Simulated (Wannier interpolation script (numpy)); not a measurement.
# Spin Hall conductivity of InTe

InTe (space group Fm3̄m, No. 225), with a = 6.160 Å. The run is an LDA calculation with spin–orbit coupling in the unnamed code; Wannier functions (4 × 4 × 4 k-points) carry it to the 88 × 88 × 88 points of the sum, with Fermi occupations at 300 K. The component σ^z_xy gives the flow along x of spin along z when the field points along y; the unit is (ħ/e) S/cm, and numbers given in ħ/2e are twice as large. In this cubic crystal one number holds for every such set of perpendicular axes, up to the sign.

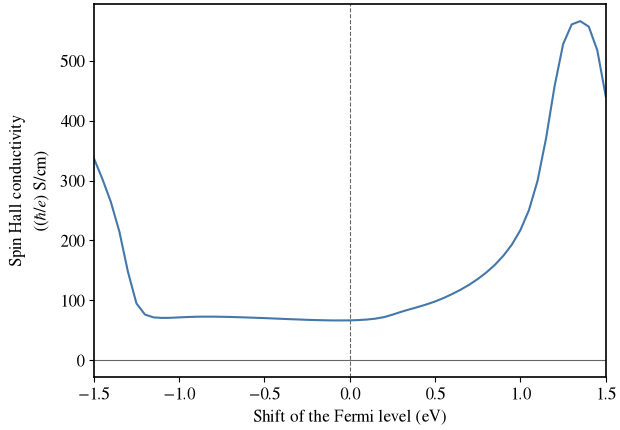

**How large is the spin Hall conductivity at the Fermi level?** 67 (ħ/e) S/cm.

**Does the sign change within the plot, and where?** No.

**Would a small change of filling matter?** Not much: within ±0.1 eV the value runs from 66 to 68 (ħ/e) S/cm.

Other potentials or Wannier functions can move such values by a tenth or more. Small kinks in the curve can come from the finite mesh. Moving along the axis means filling or emptying the same bands, so it only hints at what an alloy would do. Impurity scattering (skew scattering, side jump) isn't included. InTe takes another structure at room conditions.

Run time: 8.7 s on 4 threads of AMD EPYC 9R14 (Zen 4), shared host (Wannier interpolation script, sums over meshes up to 88×88×88, LDA, spin-orbit, InTe, 2 atoms, k-mesh 4×4×4, cutoff 420 eV). The earlier runs whose files it reads are not counted.
